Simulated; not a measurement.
**Single-point calculation, with input and output: MoS2**

MoS2 (P-6m2, 3 atoms in the cell), computed with DFT PBE+D3(BJ), scalar-relativistic, plane waves, PAW, PAW set soft_1, spin-polarised.

The structure derives from a Materials Project entry. Figures and captions count atoms from 1; the log counts them from 0 in places.

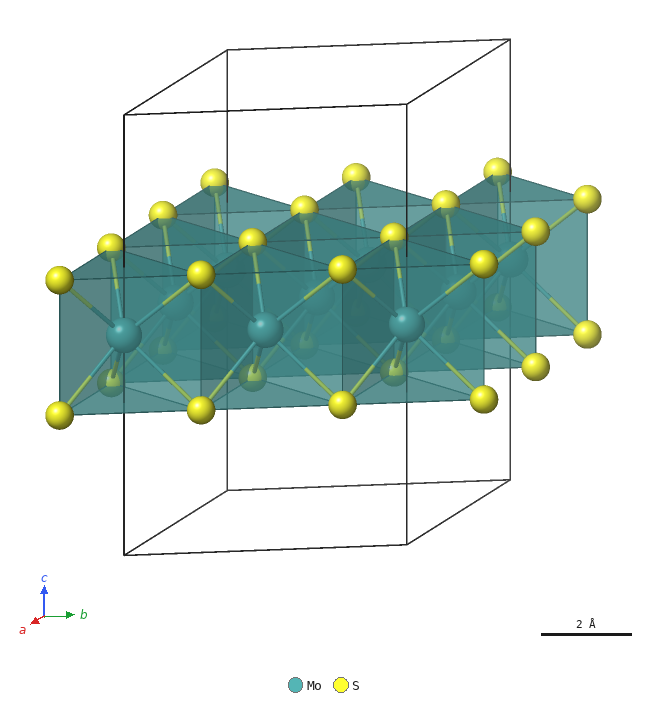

**Figure 1.** The structure (polyhedral view of the 2 × 2 repeat of the cell, with the vacuum cut short, seen slightly off an axis; polyhedra are completed across the faces of the cell).

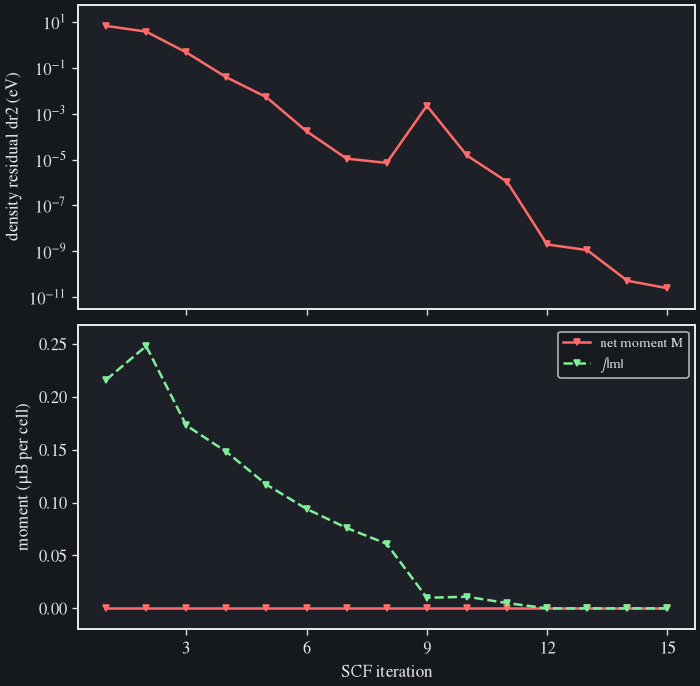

**Figure 2.** Convergence of the self-consistent field: density residual dr2 and magnetic moment against the SCF iteration. The residual comes down, with one marked jump up, by a factor of about 300, at step 9. The net moment stays at 0.0 μB per cell, and ∫|m| falls to zero.

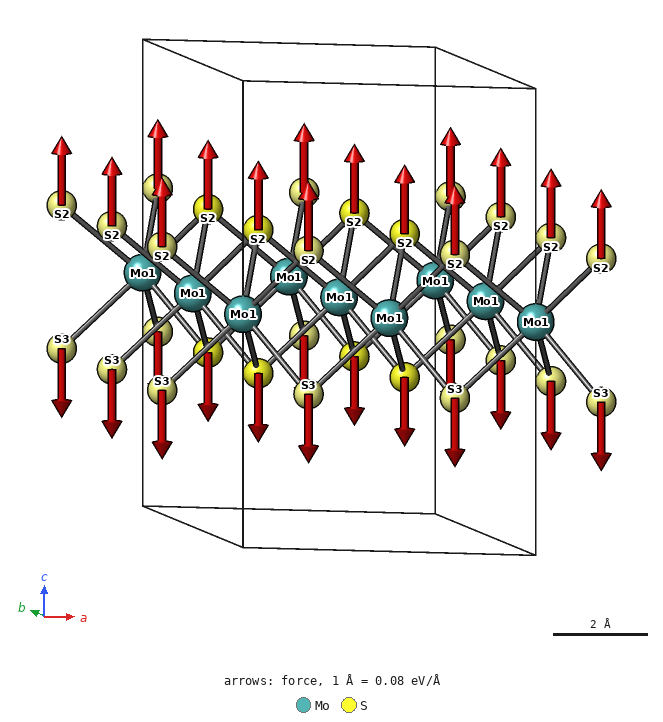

**Figure 3.** Forces on the atoms as red arrows (ball-and-stick view of the 2 × 2 repeat of the cell, with the vacuum cut short, seen slightly off an axis; neighbours outside the cell are drawn fainter; atoms are numbered from 1 in the order of the input). The largest act on S2, S3 (0.12 eV/Å). The geometry is not a stationary point of this energy.

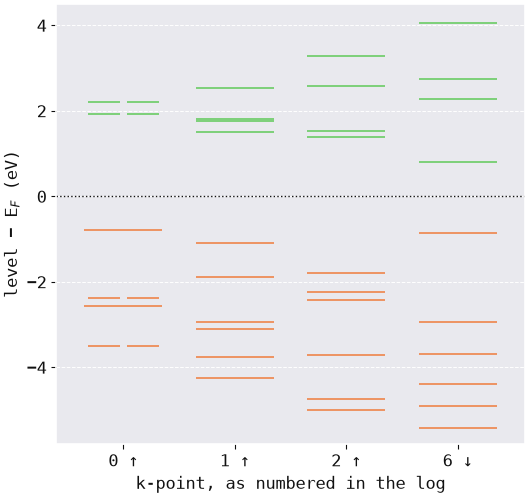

**Figure 4.** Kohn–Sham levels near the Fermi level (dotted) at the few k-points that the log prints; levels within 0.02 eV of each other stand side by side. Among these points the highest filled and lowest empty levels are 1.59 eV apart, which is the gap on the mesh.

The input and output of the run follow.

**Input file**
```yaml
crystal:
  lattice:
    - [3.1841260822, 0.0, 0.0]
    - [-1.5920630411, 2.757534076, 0.0]
    - [0.0, 0.0, 17.33459995]
  atoms:
    - { symbol: Mo, position: [0.0, 0.0, 0.0], spin: 1.0 }
    - { symbol: S, position: [0.33333333, 0.66666667, 0.08949298] }
    - { symbol: S, position: [0.33333333, 0.66666667, 0.91050702] }
basis:
  ecutwfc: 420
kpoints:
  mp_grid: { grid: [6, 6, 1] }
hamiltonian:
  xc: pbe
  pseudopotentials: { kind: paw, paw: { folder: soft_1 } }
  dispersion: d3bj
scf:
  occupations: { method: gaussian, width: 0.1 }
  lower_state_search: "off"
output:
  forces: true
  stress: true
  eigenvalues: true
  populations: true
magnetization:
  spin_polarized: true
```

Launch command:
```bash
dft run input.yaml --threads 1 --pin off --max-ram 2048MiB --backend cpu --events-out ev --progress --plain --runs-dir out
```

**Output**
```
Engine: dft, x86_64-unknown-linux-gnu
Pseudopotentials: kind: paw
Pseudopotential: Mo, paw, valence charge 14, recommended cutoff 420 eV (normal), [file]
Pseudopotential: S, paw, valence charge 6, recommended cutoff 420 eV (normal), [file]
Functional definition: PBE
  parameter kappa = 0.804
  parameter beta = 0.06672455060314922
  exchange = pbe_x(kappa = kappa, mu = beta*pi^2/3)
  correlation = pbe_c(beta = beta)
Crystal: 3 atoms, lattice volume = 152.204 Å³
Basis set: ecut = 420 eV, 3021 PW (Γ), exchange–correlation on 48×48×240 points (8 copies of the dense FFT grid, shifted against one another)
Bands: 18, of which v1, the nominal top of the filled ones, is band 13 counted from 1 (12 counted from 0)
Symmetry: 12 space group operations
Space group: P-6m2 (ITA 187), of the structure as read, at distance tolerance 5.3e-5 Å
Magnetic group: BNS 187.209 (UNI 1439), of the structure as read, at distance tolerance 5.3e-5 Å
k-points: 7 of 36 (time reversal used)
Non-local potential: Mo, projectors of the file, l = 0: 3, l = 1: 2, l = 2: 2, l = 3: 1
Non-local potential: S, projectors of the file, l = 0: 2, l = 1: 2, l = 2: 1
PAW form: soft (Blöchl's): semilocal exchange-correlation on the pseudo side does not see the compensation charge
PAW one-centre angular grid: Mo, 590 points (default); XC on 64 Gauss nodes
PAW one-centre angular grid: S, 110 points (default); XC on 64 Gauss nodes
Initial density: superposition of atomic densities (neutral atoms: chi_scale 0, normalization atom)
Starting moments: Σ|m| = 1 μB on 1 of 3 sites
Initial wavefunctions: pseudopotential atomic-orbital guess
Functional: x = pbe(κ = 0.804, μ = 0.2195149727645171), c = pbe(β = 0.06672455060314922)
SCF iter   1: F=—  HF=-6765.143556 eV  |F-HF|=—  |Δ(HF+E_count)|=         —  Δρ=3.98e-2 (↑3.98e-2 ↓1.90e-2)  dr2=6.68e0  dr2_m=3.77e-1  M=0.000 μB ∫|m|=0.216 μB  β_m=0.30  ethr=3.10e-3  ⟨swp⟩=11.8  Hψ=2012  notcnv=0
preconditioner: auto → none  [insulator: Δε(μ)=1.382 eV  Ē_g=9.604 eV  σ=0.100 eV  W_gap=1.00  n_scr=10 (ndim 8)  ℏωp=12.8 eV  f_vac=0.607  D(μ)=0.00/eV (n_scr^D=0)  ε∞_Penn≈2.8]
SCF iter   2: F=—  HF=-6764.286492 eV  |F-HF|=—  |Δ(HF+E_count)|=   8.57e-1  Δρ=2.22e-2 (↑1.14e-2 ↓2.22e-2)  dr2=3.75e0  dr2_m=1.74e-1  M=0.000 μB ∫|m|=0.248 μB  β_m=0.30  ethr=3.10e-3  ⟨swp⟩=4.3  Hψ=761  notcnv=0  defer=14
SCF iter   3: F=—  HF=-6763.830854 eV  |F-HF|=—  |Δ(HF+E_count)|=   4.56e-1  Δρ=1.47e-2 (↑1.47e-2 ↓8.47e-3)  dr2=4.68e-1  dr2_m=1.00e-1  M=0.000 μB ∫|m|=0.173 μB  β_m=0.30  ethr=3.10e-3  ⟨swp⟩=4.0  Hψ=578  notcnv=0  defer=13
SCF iter   4: F=—  HF=-6763.772877 eV  |F-HF|=—  |Δ(HF+E_count)|=   5.80e-2  Δρ=7.74e-3 (↑6.37e-3 ↓7.74e-3)  dr2=3.85e-2  dr2_m=5.23e-2  M=0.000 μB ∫|m|=0.148 μB  β_m=0.30  ethr=1.80e-3  ⟨swp⟩=2.3  Hψ=446  notcnv=0  defer=14
SCF iter   5: F=—  HF=-6763.778892 eV  |F-HF|=—  |Δ(HF+E_count)|=   6.01e-3  Δρ=4.94e-3 (↑4.94e-3 ↓4.23e-3)  dr2=5.20e-3  dr2_m=2.88e-2  M=0.000 μB ∫|m|=0.117 μB  β_m=0.30  ethr=1.48e-4  ⟨swp⟩=2.5  Hψ=414  notcnv=0  defer=14
SCF iter   6: F=—  HF=-6763.783710 eV  |F-HF|=—  |Δ(HF+E_count)|=   4.82e-3  Δρ=3.47e-3 (↑3.29e-3 ↓3.47e-3)  dr2=1.70e-4  dr2_m=1.59e-2  M=0.000 μB ∫|m|=0.094 μB  β_m=0.30  ethr=2.00e-5  ⟨swp⟩=2.1  Hψ=330  notcnv=0  defer=14
SCF iter   7: F=—  HF=-6763.786744 eV  |F-HF|=—  |Δ(HF+E_count)|=   3.03e-3  Δρ=2.54e-3 (↑2.54e-3 ↓2.51e-3)  dr2=1.09e-5  dr2_m=8.88e-3  M=0.000 μB ∫|m|=0.076 μB  β_m=0.30  ethr=6.55e-7  ⟨swp⟩=2.6  Hψ=475  notcnv=0  defer=14
Mixer restart at iter 7: flushing history
spin-set hold released at iteration 7 (site moments contracting): the magnetisation degrees of freedom join the quasi-Newton model from the next iteration; the mixer history was flushed
SCF iter   8: F=—  HF=-6763.788441 eV  |F-HF|=—  |Δ(HF+E_count)|=   1.70e-3  Δρ=1.91e-3 (↑1.88e-3 ↓1.91e-3)  dr2=7.11e-6  dr2_m=5.01e-3  M=0.000 μB ∫|m|=0.061 μB  β_m=0.65  ethr=4.19e-8  ⟨swp⟩=3.1  Hψ=519  notcnv=0  defer=14
SCF iter   9: F=—  HF=-6763.791289 eV  |F-HF|=—  |Δ(HF+E_count)|=   2.85e-3  Δρ=4.76e-4 (↑4.76e-4 ↓2.33e-4)  dr2=2.21e-3  dr2_m=3.68e-5  M=0.000 μB ∫|m|=0.010 μB  β_m=0.44  ethr=2.73e-8  ⟨swp⟩=4.8  Hψ=715  notcnv=0  defer=14
SCF iter  10: F=—  HF=-6763.790974 eV  |F-HF|=—  |Δ(HF+E_count)|=   3.15e-4  Δρ=1.93e-4 (↑1.57e-4 ↓1.93e-4)  dr2=1.50e-5  dr2_m=4.20e-5  M=0.000 μB ∫|m|=0.011 μB  β_m=0.72  ethr=2.73e-8  ⟨swp⟩=4.2  Hψ=637  notcnv=0  defer=14
SCF iter  11: F=—  HF=-6763.791026 eV  |F-HF|=—  |Δ(HF+E_count)|=   5.17e-5  Δρ=8.37e-5 (↑7.23e-5 ↓8.37e-5)  dr2=1.07e-6  dr2_m=8.45e-6  M=0.000 μB ∫|m|=0.005 μB  β_m=0.86  ethr=2.73e-8  ⟨swp⟩=2.5  Hψ=479  notcnv=0  defer=14
iter 12 did not close the SCF: its close was put off for a magnetic moment that had not settled (scf_convergence_deferred on its scf_iter line)
SCF iter  12: F=-6763.791040 eV  HF=-6763.791040 eV  |F-HF|=4.02e-8  |Δ(HF+E_count)|=   1.39e-5  Δρ=4.61e-6 (↑4.61e-6 ↓4.46e-6)  dr2=1.98e-9  dr2_m=2.83e-8  M=0.000 μB ∫|m|=0.000 μB  β_m=0.93  ethr=3.85e-10  ⟨swp⟩=12.4  Hψ=1716  notcnv=0
iter 13 did not close the SCF: its close was put off for a magnetic moment that had not settled (scf_convergence_deferred on its scf_iter line)
SCF iter  13: F=-6763.791040 eV  HF=-6763.791040 eV  |F-HF|=3.60e-10  |Δ(HF+E_count)|=   5.99e-8  Δρ=6.06e-7 (↑6.06e-7 ↓5.80e-7)  dr2=1.12e-9  dr2_m=2.67e-10  M=0.000 μB ∫|m|=0.000 μB  β_m=0.87  ethr=7.60e-12  ⟨swp⟩=1.9  Hψ=1008  notcnv=0
iter 14 did not close the SCF: its close was put off for a magnetic moment that had not settled (scf_convergence_deferred on its scf_iter line)
SCF iter  14: F=-6763.791040 eV  HF=-6763.791040 eV  |F-HF|=2.18e-11  |Δ(HF+E_count)|=  5.09e-11  Δρ=1.83e-7 (↑1.79e-7 ↓1.83e-7)  dr2=5.19e-11  dr2_m=3.45e-11  M=0.000 μB ∫|m|=0.000 μB  β_m=0.87  ethr=4.30e-12  ⟨swp⟩=1.6  Hψ=863  notcnv=0
SCF iter  15: F=-6763.791040 eV  HF=-6763.791040 eV  |F-HF|=1.46e-11  |Δ(HF+E_count)|=  6.00e-11  Δρ=5.96e-8 (↑5.96e-8 ↓5.66e-8)  dr2=2.45e-11  dr2_m=2.15e-12  M=0.000 μB ∫|m|=0.000 μB  ethr=1.00e-12  ⟨swp⟩=1.6  Hψ=787  notcnv=0
WARN: the starting moments were not kept: the SCF closed with an absolute magnetisation of 1.6e-6 μB, where they sum to 1 μB in size (1 site). That is at most 0.1 of that sum. Measured as dr2_m measures the in/out step, that magnetisation stands 2.9e-13 eV from none, at or under the dr2_threshold of 1.0e-7 eV: it is no larger than a step whose dr2_m would equal this threshold. The system may hold no moment; this SCF shows only that its start led to no more than that. To try another start: raise the starting moments (crystal.atoms[].spin, magnetization.per_species, magnetization.initial_magnetization, or on a non-collinear deck that types none of these the spinor_matrix: blocks that start its atoms; where the total moment is fixed, keep their sum and leave initial_magnetization as it is; typed ones take the place of any that the run laid by itself, positive ones on a crystal's lanthanoids without a Hubbard term where scf.initial_density.shell_occupations: [] is typed) or, if the notice of its spin-set hold's release reads "site moments contracting" or "site moments show no strong build", lengthen the hold (scf.mixing.spin_hold: { on: { confirm: 4 } }). Each may lead to a state that holds a moment. A second SCF, from the converged charge density, with the starting moments and any scf.initial_density.shell_occupations laid on it anew, would have followed, and was not run: the deck does not ask for one (magnetization.retry_lost_moments is false, the default). To let it run, set magnetization.retry_lost_moments: true and run the deck again, where that key's refused combinations let it; where memory then withholds it, that run's warning says so.
SCF 1 converged in 15 iterations: F = -6763.791040 eV  dr2 = 2.45e-11
  greatest PAW one-centre occupation: 0.999 electrons in one spin orbital (limit 2), on the Mo atom at site 0 (counted from 0), in its partial waves of l = 0
SCF converged after 15 iterations
Magnetization: 0.0000 μB (13.0000 up, 13.0000 down)
Absolute magnetization: 0.0000 μB (∫|ρ↑−ρ↓|, with the PAW one-centre terms)
Spin contamination: 0.0000 ħ² per cell (⟨S²⟩ above its minimum at these occupations)
Per-site moments (μB) at R_I (Å): [(-2.648942109123758e-7, 0.9922457707380687), (1.091139149088172e-7, 0.9922457707380687), (1.0911391496839077e-7, 0.9922457707380689)]
Free energy (F): -6763.791040 eV
Harris-Foulkes:  -6763.791040 eV  (|F-HF|=1.46e-11)
Internal energy: -6763.791040 eV  (E = F + TS)
E sigma→0 (E₀):  -6763.791040 eV
Fermi energy:    0.576802 eV
--- Per-component energies (eV) ---
  E_band       = -428.555482
  E_kinetic    = 633.744772
  E_local      = -13061.895096  (includes V_loc(G=0)·N_el)
  E_nonlocal   = 216.788891
  E_hartree    = 6173.315121
  E_xc         = -354.191863
  E_vxc        = -385.358990  (∫ρ·V_xc dr)
  E_paw        = -4428.569067  (= ΣΔE_a)
  E_vpaw       = -178.465052  (= ΣTr[D̂ρ^β])
  E_aug_tail   = 0.000045  (compensation charges beyond the density's cutoff)
  E_ewald      = 4057.960333
  E_disp       = -0.944176  (pairwise vdW)
  E_smearing   = -0.000000  (= −TS)
  E_closure    = -0.000000  (closes the sum)
  Σ components = -6763.791040   (vs F -6763.791040, Δ=0.00e0)
--- Forces (eV/Å), atoms counted from 1 ---
  atom   1  Mo    -0.00000000     0.00000000     0.00000000
  atom   2  S      0.00000000     0.00000000     0.12094252
  atom   3  S      0.00000000     0.00000000    -0.12094252
  max |Σ_I F_I| component: 7.40e-17 eV/Å
--- Stress (GPa, compression-positive) ---
       -0.776770       0.000000       0.000000
       -0.000000      -0.776770       0.000000
        0.000000       0.000000       0.384234
  P = ⅓ Tr σ = -0.3898 GPa (-3.898 kbar)
--- Band table (eV; the first three rows and the last of 14) ---
  k-point 0 ↑: bands = ["-61.1222", "-35.2593", "-35.0534", "-35.0534", "-14.3688", "-13.0239", "-5.8789", "-2.9264", "-2.9264", "-1.9889", "-1.8060", "-1.8060", "-0.2143", "2.5086", "2.5086", "2.7856", "2.7856", "5.1253"]
  k-point 1 ↑: bands = ["-61.1128", "-35.2405", "-35.1484", "-35.0751", "-13.9754", "-12.8675", "-5.4740", "-3.6644", "-3.1759", "-2.5188", "-2.3516", "-1.3157", "-0.5152", "2.0837", "2.3270", "2.3947", "3.1093", "5.7226"]
  k-point 2 ↑: bands = ["-61.0941", "-35.3343", "-35.2028", "-35.1181", "-13.0650", "-12.5120", "-5.5198", "-4.4306", "-4.1613", "-3.1439", "-1.8394", "-1.6690", "-1.2165", "1.9629", "2.1103", "3.1547", "3.8660", "6.9433"]
  k-point 6 ↓: bands = ["-61.0801", "-35.3344", "-35.2901", "-35.1744", "-12.2438", "-12.1492", "-5.6826", "-4.8445", "-4.3321", "-3.8193", "-3.1130", "-2.3721", "-0.2845", "1.3723", "2.8579", "3.3127", "4.6295", "6.9575"]
--- Löwdin populations: 3 sites ---
  site symbol       q [e]    m [muB]
     0     Mo     13.7013    -0.0000
     1      S      6.0474     0.0000
     2      S      6.0474     0.0000
  spilling = 0.007839 (of n_electrons = 26.000000)
```

**Summary**

| quantity | value |
| --- | --- |
| outcome | converged |
| space group (tolerance 0.01 Å) | P-6m2 (187) |
| electrons treated | 26 |
| free energy | −6763.7910 eV |
| Fermi energy | 0.577 eV |
| gap on the k-point mesh | 1.59 eV |
| net moment of the cell | 0.00 μB |
| integrated absolute moment | 0.00 μB |
| pressure | −0.39 GPa |
| largest force (length of the vector) | 0.121 eV/Å |
| hardware | 1 thread of AMD EPYC 7571, 32 GiB of memory available, shared host |
| wall time | 18 s |
| peak memory | 0.4 GiB |

**Remarks**

Warnings of the run: some starting moments were not kept.
